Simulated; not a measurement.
## Y (P6_3/mmc): phonon-mediated transition temperature

What Tc do the phonons of Y (P6_3/mmc) give, and how does it depend on μ*? The cell shown first is a relaxed one, from steps not shown here.

Main program and level: unnamed code; DFT LDA, scalar-relativistic, plane waves, PAW, in the first sound run; inputs show where later runs differ.

## (1) The cell after earlier relaxation steps

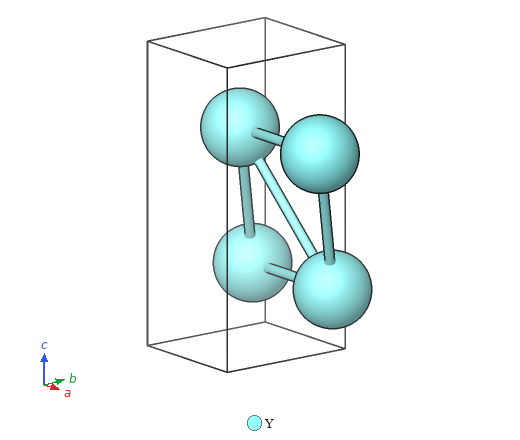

Start, viewed slightly off an axis; yttrium teal. 2×1×1 cells are drawn.

## (2) Electron–phonon run: LDA at its own relaxed cell

The run that gives the couplings also evaluates McMillan's and Allen and Dynes's formulas and, where asked, the Eliashberg equations, over a range of μ*.

The input, input.yaml:

```yaml
crystal:
  lattice:
    - [3.5492284599, 0.0, 0.0]
    - [-1.7746142299, 3.0737220101, 0.0]
    - [0.0, 0.0, 5.4935381586]
  atoms:
    - { symbol: "Y", position: [0.3333333333, 0.6666666667, 0.25] }
    - { symbol: "Y", position: [0.6666666667, 0.3333333333, 0.75] }
kpoints:
  mp_grid: { grid: [12, 12, 6] }
hamiltonian:
  xc: lda
scf:
  occupations: { method: methfessel_paxton, width: 0.2 }
output:
  eigenvalues: true
phonons:
  method: dfpt
  qmesh: [3, 3, 3]
  temperatures: { t_max: 1000, t_step: 50 }
  qpath:
    path:
      - [[0.0, 0.0, 0.0], [0.5, 0.0, 0.0], [0.33333333, 0.33333333, 0.0], [0.0, 0.0, 0.0], [0.0, 0.0, 0.5], [0.5, 0.0, 0.5], [0.33333333, 0.33333333, 0.5], [0.0, 0.0, 0.5]]
      - [[0.5, 0.0, 0.5], [0.5, 0.0, 0.0]]
      - [[0.33333333, 0.33333333, 0.5], [0.33333333, 0.33333333, 0.0]]
    npoints: 10
  electrical_resistivity:
    mesh: [18, 18, 12]
    temperatures: [20.0, 50.0, 80.0, 100.0, 150.0, 200.0, 273.0, 300.0, 400.0, 500.0, 600.0, 800.0]
  superconductivity: { mesh: [18, 18, 12] }
```

Run with:

```
dft run input.yaml --threads 4 --pin off --max-ram 20480MiB --backend cpu --events-out ev --progress --plain --runs-dir out
```

Numbers of over 12 decimals in the logs are rounded to 6 here.

Output:

```text
Engine: dft, aarch64-unknown-linux-gnu
Pseudopotentials: kind: paw
Pseudopotential: Y, paw, valence charge 11, recommended cutoff 420 eV (normal), Y.paw
Functional definition: SPW92
  exchange = slater_x
  correlation = pw_c
Crystal: 2 atoms, lattice volume = 59.931 Å³
Basis set: ecut = 420 eV, 1153 PW (Γ), exchange–correlation on 48×48×80 points (8 copies of the dense FFT grid, shifted against one another)
Bands: 15, of which v1, the nominal top of the filled ones, is band 11 counted from 1 (10 counted from 0)
Symmetry: 24 space group operations
k-points: 76 of 864
Non-local potential: Y, projectors of the file, l = 0: 3, l = 1: 2, l = 2: 2, l = 3: 1
PAW form: soft (Blöchl's): semilocal exchange-correlation on the pseudo side does not see the compensation charge
PAW frozen core: Y, regenerated for the run's functional, and the local potential with it (the file was generated under x = pbe(κ = 0.804, μ = 0.219515), c = pbe(β = 0.066725))
PAW one-centre angular grid: Y, 590 points (default); XC on 64 Gauss nodes
Initial density: superposition of atomic densities (neutral atoms: chi_scale 0, normalization atom), corrected by the library's trained network
Initial wavefunctions: pseudopotential atomic-orbital guess
Functional: x = slater, c = lda
SCF iter   1: F=—  HF=-7491.116323 eV  |F-HF|=—  |Δ(HF+E_count)|=         —  Δρ=5.27e-3  dr2=5.11e-3  ethr=1.77e-3  ⟨swp⟩=4.7  Hψ=5045  notcnv=0
preconditioner: auto → Kerker (q_TF=auto, 2.309 Å⁻¹)  [metal: Δε(μ)=0.016 eV  Ē_g=2.649 eV  σ=0.200 eV  W_gap=0.07  n_scr=10 (ndim 8)  ℏωp=11.7 eV  f_vac=0.000  D(μ)=3.63/eV (n_scr^D=34)]
SCF iter   2: F=—  HF=-7491.114896 eV  |F-HF|=—  |Δ(HF+E_count)|=   1.43e-3  S|Δr|=    0.00e0  Δρ=2.81e-3  dr2=1.66e-3  ethr=2.32e-5  ⟨swp⟩=1.9  Hψ=2101  notcnv=0
SCF iter   3: F=—  HF=-7491.114639 eV  |F-HF|=—  |Δ(HF+E_count)|=   2.57e-4  S|Δr|=    0.00e0  Δρ=3.09e-4  dr2=4.91e-5  ethr=7.53e-6  ⟨swp⟩=3.0  Hψ=1967  notcnv=0
SCF iter   4: F=—  HF=-7491.114630 eV  |F-HF|=—  |Δ(HF+E_count)|=   8.69e-6  S|Δr|=    0.00e0  Δρ=1.03e-4  dr2=7.24e-6  ethr=2.23e-7  ⟨swp⟩=2.0  Hψ=1825  notcnv=0
SCF iter   5: F=—  HF=-7491.114629 eV  |F-HF|=—  |Δ(HF+E_count)|=   7.38e-7  S|Δr|=    0.00e0  Δρ=2.30e-5  dr2=4.01e-7  ethr=3.29e-8  ⟨swp⟩=2.3  Hψ=1822  notcnv=0
SCF iter   6: F=—  HF=-7491.114629 eV  |F-HF|=—  |Δ(HF+E_count)|=   3.29e-7  S|Δr|=    0.00e0  Δρ=7.80e-6  dr2=3.27e-8  ethr=1.82e-9  ⟨swp⟩=1.7  Hψ=1263  notcnv=0
SCF iter   7: F=—  HF=-7491.114629 eV  |F-HF|=—  |Δ(HF+E_count)|=   1.38e-8  S|Δr|=    0.00e0  Δρ=1.80e-6  dr2=1.50e-9  ethr=1.49e-10  ⟨swp⟩=2.4  Hψ=1987  notcnv=0
SCF iter   8: F=—  HF=-7491.114629 eV  |F-HF|=—  |Δ(HF+E_count)|=  6.69e-10  S|Δr|=    0.00e0  Δρ=1.97e-7  dr2=1.99e-11  ethr=6.81e-12  ⟨swp⟩=2.1  Hψ=1888  notcnv=0
SCF iter   9: F=-7491.114629 eV  HF=-7491.114629 eV  |F-HF|=9.09e-13  |Δ(HF+E_count)|=  1.18e-11  S|Δr|=    0.00e0  Δρ=1.20e-8  dr2=7.87e-14  ethr=1.00e-12  ⟨swp⟩=5.1  Hψ=4357  notcnv=0
SCF 1 converged in 9 iterations: F = -7491.114629 eV  dr2 = 7.87e-14
  greatest PAW one-centre occupation: 0.993 electrons in one spin orbital (limit 2), on the Y atom at site 1 (counted from 0), in its partial waves of l = 0
NSCF: frozen V_eff on 76 k-points
NSCF: frozen V_eff on 172 k-points
DFPT response loops at q = (0, 0, 0) (fractional): preconditioner auto → Kerker (q_TF=auto, 2.309 Å⁻¹) (partly filled bands, converged f_vac=0.000); β = 1.00, the filter's whole step (`scf.mixing.beta` (0.50) is not read by the response loops under this deck's `scf.mixing.preconditioner`; to damp them name `kerker` or `kerker_dos`, under which they read `scf.mixing.beta`, and type it under 1.00, their step now; both keys bind the ground state too); Broyden in place of MSR1
NSCF: frozen V_eff on 516 k-points
DFPT response loops at q = (0, 0, 0.333333) (fractional): mixed as the last ones told, above
NSCF: frozen V_eff on 624 k-points
DFPT response loops at q = (0, 0.333333, 0) (fractional): mixed as the last ones told, above
NSCF: frozen V_eff on 936 k-points
DFPT response loops at q = (0, 0.333333, 0.333333) (fractional): mixed as the last ones told, above
NSCF: frozen V_eff on 624 k-points
DFPT response loops at q = (0.333333, 0.333333, 0) (fractional): mixed as the last ones told, above
NSCF: frozen V_eff on 936 k-points
DFPT response loops at q = (0.333333, 0.333333, 0.333333) (fractional): mixed as the last ones told, above
SCF iter   1: F=—  HF=-7491.116323 eV  |F-HF|=—  |Δ(HF+E_count)|=         —  Δρ=5.27e-3  dr2=5.11e-3  ethr=1.77e-3  ⟨swp⟩=4.7  Hψ=5045  notcnv=0
SCF iter   2: F=—  HF=-7491.114896 eV  |F-HF|=—  |Δ(HF+E_count)|=   1.43e-3  S|Δr|=    0.00e0  Δρ=2.81e-3  dr2=1.66e-3  ethr=2.32e-5  ⟨swp⟩=1.9  Hψ=2101  notcnv=0
SCF iter   3: F=—  HF=-7491.114639 eV  |F-HF|=—  |Δ(HF+E_count)|=   2.57e-4  S|Δr|=    0.00e0  Δρ=3.09e-4  dr2=4.91e-5  ethr=7.53e-6  ⟨swp⟩=3.0  Hψ=1967  notcnv=0
SCF iter   4: F=—  HF=-7491.114630 eV  |F-HF|=—  |Δ(HF+E_count)|=   8.69e-6  S|Δr|=    0.00e0  Δρ=1.03e-4  dr2=7.24e-6  ethr=2.23e-7  ⟨swp⟩=2.0  Hψ=1825  notcnv=0
SCF iter   5: F=—  HF=-7491.114629 eV  |F-HF|=—  |Δ(HF+E_count)|=   7.38e-7  S|Δr|=    0.00e0  Δρ=2.30e-5  dr2=4.01e-7  ethr=3.29e-8  ⟨swp⟩=2.3  Hψ=1822  notcnv=0
SCF iter   6: F=—  HF=-7491.114629 eV  |F-HF|=—  |Δ(HF+E_count)|=   3.29e-7  S|Δr|=    0.00e0  Δρ=7.80e-6  dr2=3.27e-8  ethr=1.82e-9  ⟨swp⟩=1.7  Hψ=1263  notcnv=0
SCF iter   7: F=—  HF=-7491.114629 eV  |F-HF|=—  |Δ(HF+E_count)|=   1.38e-8  S|Δr|=    0.00e0  Δρ=1.80e-6  dr2=1.50e-9  ethr=1.49e-10  ⟨swp⟩=2.4  Hψ=1987  notcnv=0
SCF iter   8: F=—  HF=-7491.114629 eV  |F-HF|=—  |Δ(HF+E_count)|=  6.69e-10  S|Δr|=    0.00e0  Δρ=1.97e-7  dr2=1.99e-11  ethr=6.81e-12  ⟨swp⟩=2.1  Hψ=1888  notcnv=0
SCF iter   9: F=-7491.114629 eV  HF=-7491.114629 eV  |F-HF|=9.09e-13  |Δ(HF+E_count)|=  1.18e-11  S|Δr|=    0.00e0  Δρ=1.23e-8  dr2=8.29e-14  ethr=1.00e-12  ⟨swp⟩=2.0  Hψ=2279  notcnv=0
SCF 2 converged in 9 iterations: F = -7491.114629 eV  dr2 = 8.29e-14
NSCF: frozen V_eff on 76 k-points
NSCF: frozen V_eff on 76 k-points
[...]
SCF converged after 9 iterations
Stability not checked: this state was not tested for a lower state beside it, because cold or Methfessel-Paxton smearing, or corrected tetrahedra, fill the levels in a way that the test cannot read (fill_not_monotonic; see scf.lower_state_search)
Free energy (F): -7491.114629 eV
Harris-Foulkes:  -7491.114629 eV  (|F-HF|=9.09e-13)
Internal energy: -7491.113540 eV  (E = F + TS)
E sigma→0 (E₀):  -7491.114357 eV
Entropy (-TS):   -0.001089 eV (-0.544 meV/atom)
Fermi energy:    10.165633 eV
--- Per-component energies (eV) ---
  E_band       = -221.269912
[...]
mean free path at 20 K (of a tensor a third of its trace): 561 nm by what each carries, 396 by the Fermi surface alone
  Hall coefficient in a weak field at 20 K (a third of the trace): -2.361e-10 m³/C (as a tensor it moves by 20.6 % between the two finest meshes); by each state's relaxation time: -2.582e-10 m³/C; by a constant relaxation time: -9.668e-11 m³/C
  mean free path at 50 K (of a tensor a third of its trace): 23.5 nm by what each carries, 19.3 by the Fermi surface alone
  Hall coefficient in a weak field at 50 K (a third of the trace): -1.754e-10 m³/C (as a tensor it moves by 22.0 % between the two finest meshes); by each state's relaxation time: -1.700e-10 m³/C; by a constant relaxation time: -9.619e-11 m³/C
  mean free path at 80 K (of a tensor a third of its trace): 9.44 nm by what each carries, 8.20 by the Fermi surface alone
  Hall coefficient in a weak field at 80 K (a third of the trace): -1.478e-10 m³/C (as a tensor it moves by 22.0 % between the two finest meshes); by each state's relaxation time: -1.418e-10 m³/C; by a constant relaxation time: -9.606e-11 m³/C
  mean free path at 100 K (of a tensor a third of its trace): 6.79 nm by what each carries, 5.97 by the Fermi surface alone
  Hall coefficient in a weak field at 100 K (a third of the trace): -1.405e-10 m³/C (as a tensor it moves by 22.0 % between the two finest meshes); by each state's relaxation time: -1.349e-10 m³/C; by a constant relaxation time: -9.603e-11 m³/C
  mean free path at 150 K (of a tensor a third of its trace): 4.09 nm by what each carries, 3.63 by the Fermi surface alone
  Hall coefficient in a weak field at 150 K (a third of the trace): -1.343e-10 m³/C (as a tensor it moves by 21.9 % between the two finest meshes); by each state's relaxation time: -1.291e-10 m³/C; by a constant relaxation time: -9.597e-11 m³/C
  mean free path at 200 K (of a tensor a third of its trace): 2.98 nm by what each carries, 2.64 by the Fermi surface alone
  Hall coefficient in a weak field at 200 K (a third of the trace): -1.331e-10 m³/C (as a tensor it moves by 21.6 % between the two finest meshes); by each state's relaxation time: -1.280e-10 m³/C; by a constant relaxation time: -9.589e-11 m³/C
  mean free path at 273 K (of a tensor a third of its trace): 2.15 nm by what each carries, 1.90 by the Fermi surface alone
  Hall coefficient in a weak field at 273 K (a third of the trace): -1.334e-10 m³/C (as a tensor it moves by 21.0 % between the two finest meshes); by each state's relaxation time: -1.284e-10 m³/C; by a constant relaxation time: -9.559e-11 m³/C
  mean free path at 300 K (of a tensor a third of its trace): 1.95 nm by what each carries, 1.72 by the Fermi surface alone
  Hall coefficient in a weak field at 300 K (a third of the trace): -1.338e-10 m³/C (as a tensor it moves by 20.8 % between the two finest meshes); by each state's relaxation time: -1.287e-10 m³/C; by a constant relaxation time: -9.540e-11 m³/C
  mean free path at 400 K (of a tensor a third of its trace): 1.46 nm by what each carries, 1.28 by the Fermi surface alone
  Hall coefficient in a weak field at 400 K (a third of the trace): -1.354e-10 m³/C (as a tensor it moves by 20.0 % between the two finest meshes); by each state's relaxation time: -1.303e-10 m³/C; by a constant relaxation time: -9.422e-11 m³/C
  mean free path at 500 K (of a tensor a third of its trace): 1.18 nm by what each carries, 1.02 by the Fermi surface alone
  Hall coefficient in a weak field at 500 K (a third of the trace): -1.364e-10 m³/C (as a tensor it moves by 19.2 % between the two finest meshes); by each state's relaxation time: -1.314e-10 m³/C; by a constant relaxation time: -9.223e-11 m³/C
  mean free path at 600 K (of a tensor a third of its trace): 0.987 nm by what each carries, 0.852 by the Fermi surface alone
  Hall coefficient in a weak field at 600 K (a third of the trace): -1.357e-10 m³/C (as a tensor it moves by 18.4 % between the two finest meshes); by each state's relaxation time: -1.308e-10 m³/C; by a constant relaxation time: -8.946e-11 m³/C
  mean free path at 800 K (of a tensor a third of its trace): 0.759 nm by what each carries, 0.638 by the Fermi surface alone
  Hall coefficient in a weak field at 800 K (a third of the trace): -1.277e-10 m³/C (as a tensor it moves by 17.1 % between the two finest meshes); by each state's relaxation time: -1.234e-10 m³/C; by a constant relaxation time: -8.204e-11 m³/C
  the resistivity times a path that all electrons share, by the Fermi surface of the deck's mesh alone (a third of the trace): 1.058e-15 Ω·m²
  not converged in the mesh (λ; λ_tr; the resistivity at 20 K by 10.68 %; the resistivity at 50 K by 9.88 %; the resistivity at 80 K by 10.03 %; the resistivity at 100 K by 10.08 %; the resistivity at 150 K by 10.35 %; the resistivity at 200 K by 10.89 %; the resistivity at 273 K by 11.94 %; the resistivity at 300 K by 12.35 %; the resistivity at 400 K by 13.83 %; the resistivity at 500 K by 15.18 %; the resistivity  [...]
  vibrations of 27 cells: unjudged by the run; compare a larger repeat
  the changes of the potential over all sites missed a rigid shift's by 0.00 % (the site terms' by 0.01 %)
  at the force constants' own smearing the fine mesh and the k-points of their solves give squared frequencies that differ by 5.2 % of the larger at the most, at (0, 0.3333, 0)
--- Superconductivity: potentials and phonons of a 3×3×3 supercell ---
           mesh         λ    ħω_log (meV)  μ* declared at (meV)
       18×18×12    0.8136          10.450               11.645
          9×9×6    0.7720          10.686               11.821
  λ by the species' shares of the modes' patterns: Y 0.8136
  with the Fermi level up to 19.3 meV (the hardest mode) off, states and modes as they are: density of states 1.8611 to 1.9637 /eV of one spin and cell, λ 0.7863 to 0.8373
  transition temperature on the deck's mesh (K), isotropic and anisotropic, restricted to the Fermi surface (FSR) and over the full bandwidth (FBW), and the last with the density of states resolved in a narrower window:
        μ*   McMillan   Allen–Dynes      iso. FSR      iso. FBW    aniso. FSR    aniso. FBW  narrow window
      0.08      6.652         6.976         6.742         6.740         6.969         6.974          6.972
      0.10      5.879         6.141         5.837         5.836         6.064         6.068          6.067
      0.12      5.136         5.345         4.990         4.989         5.215         5.219          5.218
      0.13      4.777         4.963         4.590         4.589         4.813         4.817          4.816
      0.14      4.426         4.592         4.206         4.205         4.427         4.430          4.429
      0.16      3.756         3.886         3.488         3.487         3.703         3.705          3.705
      0.20      2.552         2.629         2.265         2.262         2.462         2.461          2.463
  isotope coefficients −∂ln Tc/∂ln M under μ* = 0.13, the force constants as they are, of the isotropic transitions restricted to the Fermi surface and over the full bandwidth: Y 0.428 and 0.428
  gaps at the Fermi level over the full bandwidth under μ* = 0.1, 1.517 K: 0.625 to 1.255 meV
  gaps at the Fermi level over the full bandwidth under μ* = 0.13, 1.204 K: 0.459 to 1.000 meV
  gaps at the Fermi level over the full bandwidth under μ* = 0.16, 0.926 K: 0.322 to 0.775 meV
  not converged in the mesh (λ, the transition temperature): between neighbouring meshes, the two finest first, λ moves by 5.12 % and the anisotropic transition temperature over the full bandwidth at μ* = 0.13 by 10.39 %; converged means that the two finest part by at most 2.00 % and 5.00 %
  vibrations of 27 cells: unjudged by the run; compare a larger repeat
  the changes of the potential over all sites missed a rigid shift's by 0.00 % (the site terms' by 0.01 %)
  at the force constants' own smearing the fine mesh and the k-points of their solves give squared frequencies that differ by 5.2 % of the larger at the most, at (0, 0.3333, 0)
```

The job ended after 5.7 min (4 threads of Arm Neoverse V1, shared host; peak memory 3.2 GiB; 22 min of CPU time).

This step gave:

| Quantity | Value |
| --- | --- |
| volume per atom | 29.97 Å³ |
| metallic on mesh | yes |
| gap on the k-mesh | 0 eV |
| zero point energy | 0.03861 eV/cell |
| share of imaginary modes in the plain interpolation between solved wavevectors | 0 |
| highest frequency, solved or plainly interpolated | 155 cm⁻¹ |
| Debye temperature (second moment) | 201 K |
| resistivity at 300 K | 61.16 μΩ cm, mean of the axes |
| coupling constant λ | 0.8136 |
| density of states at the Fermi level | 1.918 states/eV a spin and cell |
| log mean phonon energy ħω_log | 10.45 meV |
| transport coupling constant λ_tr | 0.894, 0.894, 0.8773 (xx, yy, zz) |
| Drude plasma energy | 3.707, 3.707, 5.425 eV (xx, yy, zz) |
| resistivity times mean free path | 12.96, 12.96, 5.809 × 10⁻¹⁶ Ω m² (xx, yy, zz) |
| second-moment phonon energy ħω₂ | 11.64 meV |
| coupling λ by branch | 0.237, 0.188, 0.138, 0.106, 0.081, 0.0638 (branches by rank of frequency) |

Transition temperatures:

```tsv
μ*	McMillan Tc (K)	Allen–Dynes Tc (K)	isotropic Fermi-surface Tc (K)	isotropic full bandwidth Tc (K)	anisotropic Fermi-surface Tc (K)	anisotropic full bandwidth Tc (K)	anisotropic narrow window Tc (K)
0.08	6.65	6.98	6.74	6.74	6.97	6.97	6.97
0.1	5.88	6.14	5.84	5.84	6.06	6.07	6.07
0.12	5.14	5.35	4.99	4.99	5.21	5.22	5.22
0.13	4.78	4.96	4.59	4.59	4.81	4.82	4.82
0.14	4.43	4.59	4.21	4.2	4.43	4.43	4.43
0.16	3.76	3.89	3.49	3.49	3.7	3.71	3.71
0.2	2.55	2.63	2.26	2.26	2.46	2.46	2.46
```

(Part 1 of 2 ends here.)

[Logs are printed without paths, hosts, clocks, repeated set-up lines and the standing remarks that a program may print on its own settings, such as how far it seeks lower states.]

[Hosts, paths, dates, database ids (printed as entryN), source tags and the programs' standing remarks are cut or masked in the printed files.]
